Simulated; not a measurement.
# Single-point calculation, with input and output: NbHClOF$_{3}$

The run: single-point calculation of NbHClOF$_{3}$. Method and program: RKS PBE0-D4/def2-TZVPP.

The geometry comes from this level: PBE0-D4/def2-TZVP.

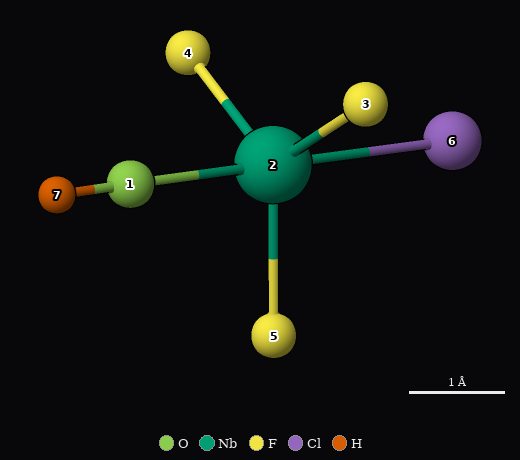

*The structure (ball-and-stick view, seen at a tilt; atoms are numbered from 1 in the order of the input). Sticks mark near contacts.*

Bond lengths as drawn: Cl–Nb 2.33 Å, F–Nb 1.84 Å, H–O 0.96 Å and Nb–O 1.85 Å.

Input file
```yaml
crystal:
  periodic: [false, false, false]
  atoms:
    - {symbol: O, position_ang: [0.449733, -1.276555, -0.753261]}
    - {symbol: Nb, position_ang: [-0.083168, 0.250818, 0.149283]}
    - {symbol: F, position_ang: [0.995430, -0.173147, 1.580162]}
    - {symbol: F, position_ang: [-1.838920, -0.303559, 0.127981]}
    - {symbol: F, position_ang: [0.561675, 1.318069, -1.205945]}
    - {symbol: Cl, position_ang: [-0.751578, 2.176176, 1.281518]}
    - {symbol: H, position_ang: [0.728128, -2.059804, -1.225338]}
basis:
  gaussian: {orbitals: def2-TZVPP}
hamiltonian: {xc: pbe0, dispersion: d4}
output: {orbitals: {seedname: orbitals}}
```

Launch command:
```bash
dft run in.yaml --threads 4 --pin off --events-out ev --progress --plain --max-ram 10444MiB
```

The program's output
```
Functional definition: PBE0
  name "PBE0"
  cite "Adamo & Barone, J. Chem. Phys. 110, 6158 (1999) doi:10.1063/1.478522"
  cite "Perdew, Burke & Ernzerhof, Phys. Rev. Lett. 77, 3865 (1996) doi:10.1103/PhysRevLett.77.3865"
  parent pbe
  parameter a = 0.25
  parameter kappa = 0.804
  parameter beta = 0.06672455060314922
  exchange = (1 - a)*pbe_x(kappa = kappa, mu = beta*pi^2/3) + a*exact_x
  correlation = pbe_c(beta = beta)
1380 factors; their error is unknown
mean field evaluation 1: about -24274.5895 eV, gradient 8.6e1 eV
mean field evaluation 2: about -24143.8684 eV, gradient 2.8e2 eV
mean field evaluation 4: about -24285.2518 eV, gradient 2.2e1 eV
mean field evaluation 8: about -24286.0305 eV, gradient 1.0e-1 eV
mean field evaluation 16: about -24286.1322 eV, gradient 1.5e-4 eV
mean field -24286.13215990 eV, -892.4988951448 hartree, gradient 3.8e-5 eV, S^2 0.000000; 0 other end points of the search recorded, 0 dependent functions left out
reference -24286.13221875 eV, -892.4988973074 hartree; 33, 33 occupied and 203, 203 virtual orbitals, 1380 factors
Total energy: -24286.26945463 eV, -892.5039406330 hartree
```

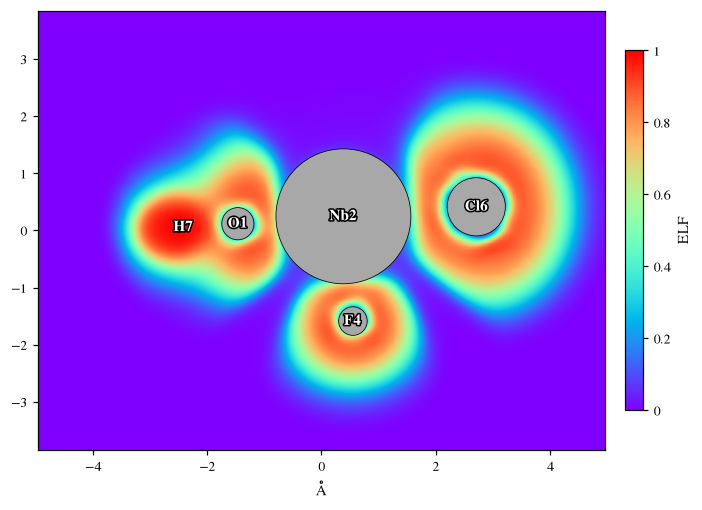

*ELF on the plane of atoms F4, Nb2 and Cl6. Grey discs, where drawn, cover atomic cores.*

Atoms in the plane: O, Nb, F, Cl and H. Nb–F (1.84 Å): the ELF peaks at about 0.85 in the valence shell of F, 0.5 Å from its nucleus, and drops to about 0.25 between the two atoms. Nb–O (1.85 Å): the ELF peaks at about 0.80 in the valence shell of O, 0.5 Å from its nucleus, and drops to about 0.25 between the two atoms. Nb–Cl (2.33 Å): the ELF peaks at about 0.85 in the valence shell of Cl, 0.8 Å from its nucleus, and is about 0.35 at the midpoint.

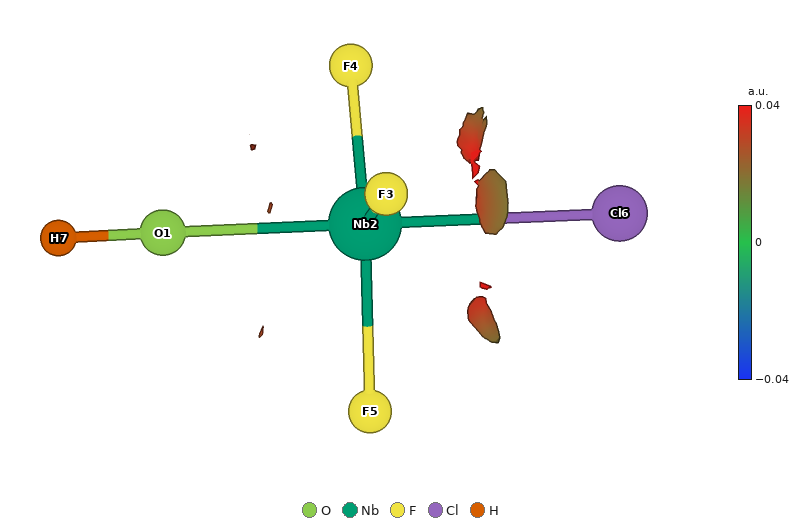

*Non-covalent interaction (NCI) plot: the surface where the reduced density gradient is 0.5, for densities under 0.05 a.u., coloured by sign(λ₂)ρ; seen at a tilt.*

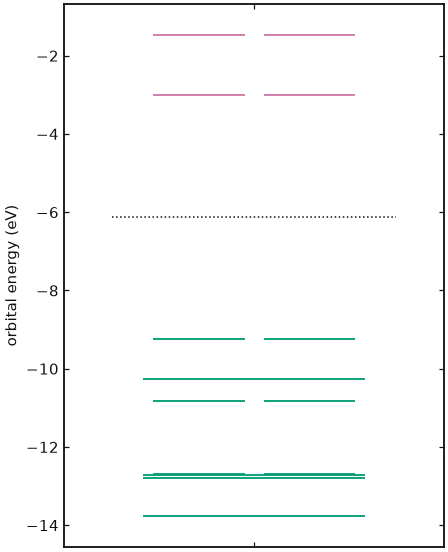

*Orbital energies near the frontier; the dotted line parts filled from empty levels, and levels within 0.02 eV of each other stand side by side.*

Highest filled −9.24 eV, lowest empty −3.00 eV, 6.24 eV apart.

Key numbers

- outcome: converged
- total energy: −24286.2695 eV
- mean-field energy: −24286.1322 eV
- dispersion energy: −0.1372 eV
- SCF solution under orbital rotations: stable
- HOMO: −9.24 eV
- LUMO: −3.00 eV
- hardware: 4 threads of AMD EPYC, 23 GiB of memory available, shared host
- wall time: 2.9 s (CPU time 10 s)
- peak memory: 0.64 GiB
